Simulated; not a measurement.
**Sm: density, localisation and related maps**

```
CELL_PARAMETERS angstrom
3.70589 0.00000 0.00000
0.00000 3.70589 0.00000
0.00000 0.00000 5.22243
ATOMIC_POSITIONS crystal
Sm 0.00000 0.00000 0.00000
Sm 0.50000 0.50000 0.50000
```

Space group I4/mmm; a structure from a database of computed crystals, not necessarily the ambient phase; the SCF solution may not be the lowest one; no Hubbard U on the f states and no spin–orbit coupling; the program warned that an open shell was started evenly filled; spin-polarised.

All numbers below come from Kohn-Sham DFT of a periodic cell, PBE, built-in PAW.

The density is the valence pseudo-density of a PAW calculation; it isn't the true density close to the nuclei.

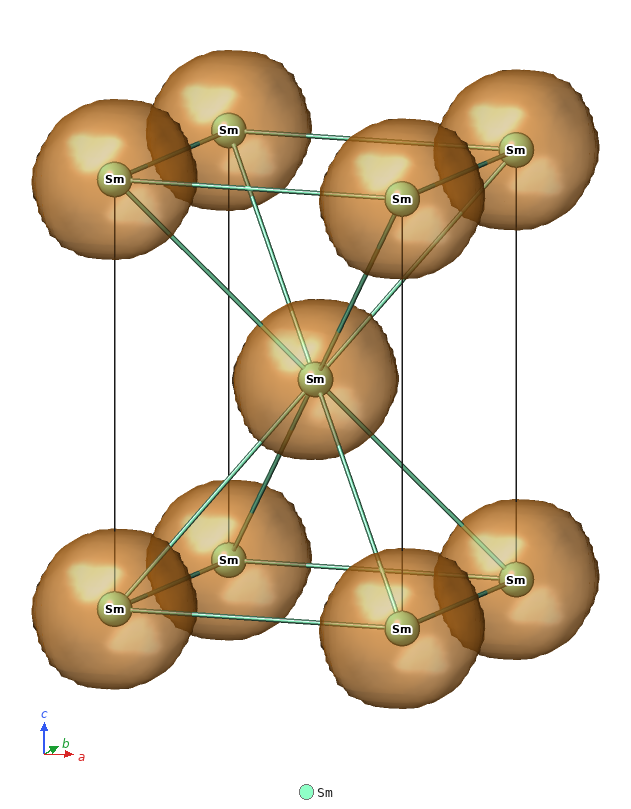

Figure 1. Isosurfaces of the spin density at +0.15 (orange) and −0.15 e/Å³ (purple), seen slightly off an axis. Sticks mark near contacts.

**Describe the spin distribution.**

The spin density sits on Sm: +6.1 μB (×2) in one cell of 2 atoms: parallel moments, as they must be, since the calculation's own cell holds one magnetic site. The cell of the calculation (1 atoms) carries 6.6 μB of net spin moment. Only one sign reaches the isovalue.

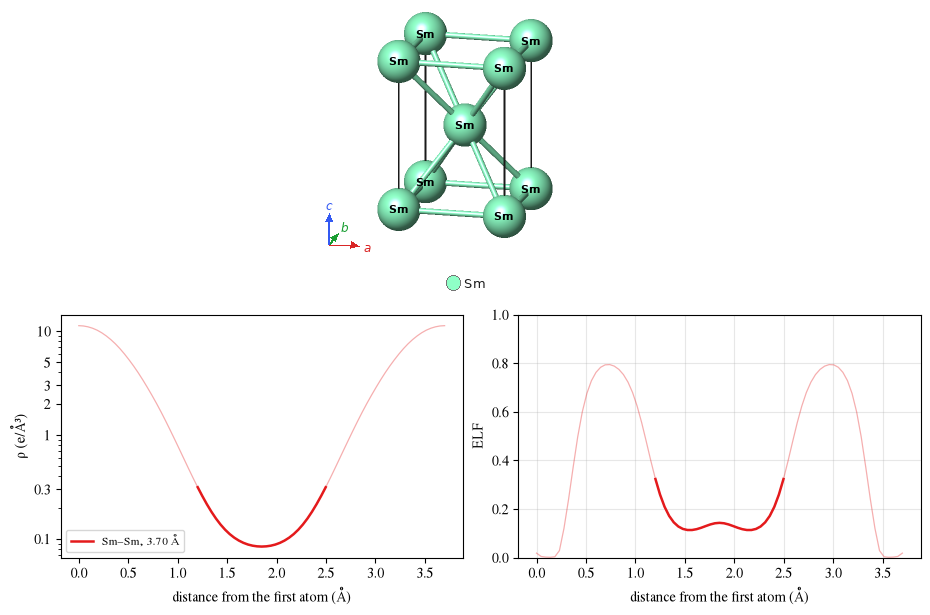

Figure 2. Valence pseudo-density and electron localisation function along straight lines between neighbouring atoms. Thin, pale parts lie inside the atomic spheres. The structure is drawn too.

**What can be read from the curves?**

Sm–Sm (3.70 Å): ρ at the midpoint is about 0.08 e/Å³; the ELF is about 0.15 at the midpoint; no localised pair shows between them.

A run of the PBE single point behind this needed 12 s on 2 threads of Intel Xeon Platinum 8488C (Sapphire Rapids), with a peak memory of 0.44 GiB. Launch command: `dft run input.yaml --threads 2 --pin off --max-ram 5120MiB --backend cpu --events-out ev --progress --plain --runs-dir out`. The host was shared, so the time is rough. The program was a development build.
